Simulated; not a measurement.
Single-point calculation, with input and output: CH₈GeSSi

- system: CH₈GeSSi, SMILES S[SiH2][CH2][GeH3]
- method: RKS BHLYP-d4/def2-TZVP

The geometry comes from this level: PBE0-D4/def2-TZVP. Figures and captions count atoms from 1; the log counts them from 0 in places.

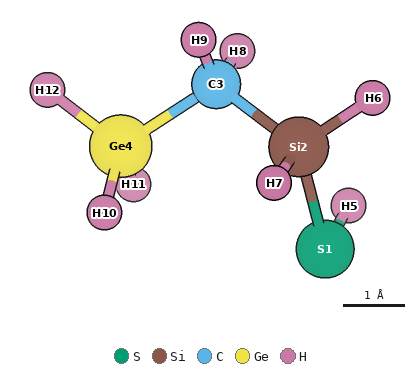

*The structure as given in the input (ball-and-stick view, seen at a tilt; atoms are numbered from 1 in the order of the input). Sticks mark near contacts.*

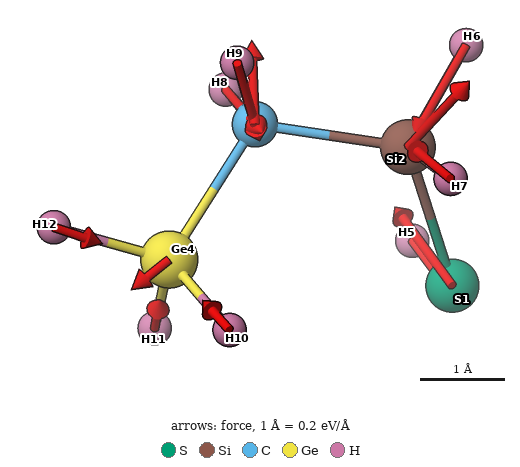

*Forces on the atoms as red arrows (ball-and-stick view, seen at a tilt; atoms are numbered from 1 in the order of the input).*

The largest act on S1 (0.33 eV/Å); H9 (0.29 eV/Å); H8 (0.28 eV/Å); Si2 (0.28 eV/Å), among others. The geometry is not a stationary point of this energy.

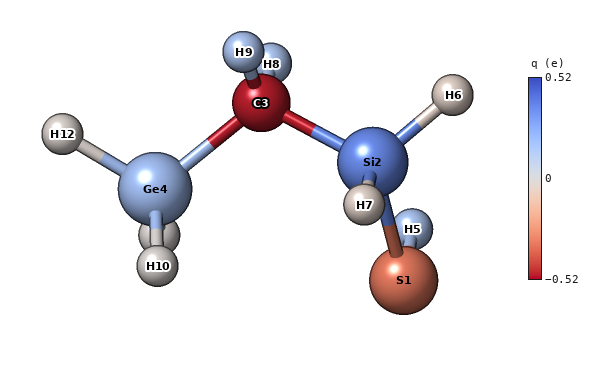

*Mulliken charges, as the colour of each atom (ball-and-stick view, seen at a tilt; atoms are numbered from 1 in the order of the input; Mulliken charges depend strongly on the basis).*

By element: S −0.33, Si +0.35, C −0.49, Ge +0.17 and H −0.04 to +0.14 e.

These pictures come from the run below.

The input
```yaml
crystal:
  periodic: [false, false, false]
  atoms:
    - {symbol: S, position_ang: [-1.465113, 1.509839, -1.361412]}
    - {symbol: Si, position_ang: [-0.191320, 1.430819, 0.360027]}
    - {symbol: C, position_ang: [0.180193, -0.315221, 0.888033]}
    - {symbol: Ge, position_ang: [0.765076, -1.479335, -0.581512]}
    - {symbol: H, position_ang: [-2.508620, 0.917937, -0.755209]}
    - {symbol: H, position_ang: [-0.795768, 2.202891, 1.478759]}
    - {symbol: H, position_ang: [1.048293, 2.110475, -0.094084]}
    - {symbol: H, position_ang: [-0.701417, -0.765103, 1.353239]}
    - {symbol: H, position_ang: [0.967771, -0.288795, 1.648260]}
    - {symbol: H, position_ang: [1.700906, -0.705802, -1.525682]}
    - {symbol: H, position_ang: [-0.449995, -1.985579, -1.371424]}
    - {symbol: H, position_ang: [1.526995, -2.687226, -0.004994]}
basis:
  gaussian: {orbitals: def2-TZVP}
hamiltonian: {xc: {name: BHLYP}, dispersion: d4}
output: {forces: true}
```

Run as:
```bash
dft run in.yaml --threads 4 --pin off --events-out ev --progress --plain --max-ram 10444MiB
```

Output
```
Functional definition: BHLYP
  name "BHLYP"
  cite "Becke, J. Chem. Phys. 98, 1372 (1993) doi:10.1063/1.464304"
  cite "Becke, Phys. Rev. A 38, 3098 (1988) doi:10.1103/PhysRevA.38.3098"
  cite "Lee, Yang & Parr, Phys. Rev. B 37, 785 (1988) doi:10.1103/PhysRevB.37.785"
  parameter a = 0.5
  exchange = (1 - a)*b88_x + a*exact_x
  correlation = lyp_c
1605 factors; their error is unknown
mean field evaluation 1: about -76394.6323 eV, gradient 4.2e1 eV
mean field evaluation 2: about -76394.7773 eV, gradient 4.0e1 eV
mean field evaluation 4: about -76398.5214 eV, gradient 1.4e0 eV
mean field evaluation 8: about -76399.2015 eV, gradient 3.3e-1 eV
mean field evaluation 16: about -76399.2016 eV, gradient 2.0e-5 eV
mean field -76399.20162263 eV, -2807.6188743929 hartree, gradient 2.0e-5 eV, S^2 0.000000; 0 other end points of the search recorded, 0 dependent functions left out
the calculation of the forces begins
reference -76399.20182670 eV, -2807.6188818923 hartree; 38, 38 occupied and 163, 163 virtual orbitals, 1605 factors
Total energy: -76399.61934978 eV, -2807.6342255824 hartree
Atom 0 at    -1.465113     1.509839    -1.361412 Å, force    -0.201915    -0.148782     0.209602 eV/Å
Atom 1 at    -0.191320     1.430819     0.360027 Å, force     0.147613     0.199015     0.137509 eV/Å
Atom 2 at     0.180193    -0.315221     0.888033 Å, force    -0.044770     0.013196     0.203797 eV/Å
Atom 3 at     0.765076    -1.479335    -0.581512 Å, force     0.034844    -0.098484    -0.060884 eV/Å
Atom 4 at    -2.508620     0.917937    -0.755209 Å, force     0.186675     0.121003    -0.159297 eV/Å
Atom 5 at    -0.795768     2.202891     1.478759 Å, force     0.103569    -0.143569    -0.206489 eV/Å
Atom 6 at     1.048293     2.110475    -0.094084 Å, force    -0.210955    -0.123208     0.093704 eV/Å
Atom 7 at    -0.701417    -0.765103     1.353239 Å, force     0.232297     0.114895    -0.115934 eV/Å
Atom 8 at     0.967771    -0.288795     1.648260 Å, force    -0.213279    -0.009114    -0.195046 eV/Å
Atom 9 at     1.700906    -0.705802    -1.525682 Å, force    -0.079364    -0.070111     0.081807 eV/Å
Atom 10 at    -0.449995    -1.985579    -1.371424 Å, force     0.109860     0.041982     0.067863 eV/Å
Atom 11 at     1.526995    -2.687226    -0.004994 Å, force    -0.064573     0.103176    -0.056632 eV/Å
Dipole moment:    -0.031035    -0.165320     0.336318 e Å
```

Key numbers

| quantity | value |
| --- | --- |
| outcome | converged |
| total energy | −76399.6193 eV |
| mean-field energy | −76399.2018 eV |
| dispersion energy | −0.4175 eV |
| SCF solution under orbital rotations | stable |
| largest force (length of the vector) | 0.327 eV/Å |
| dipole moment | 1.81 D |
| hardware | 4 threads of INTEL XEON PLATINUM @ 2.30GHz, 23 GiB of memory available, shared host |
| wall time | 3 s (CPU time 11 s) |
| peak memory | 0.68 GiB |

Hardware: 4 threads of Intel Xeon Platinum 8581C. The machine was shared, and the program was a development build.
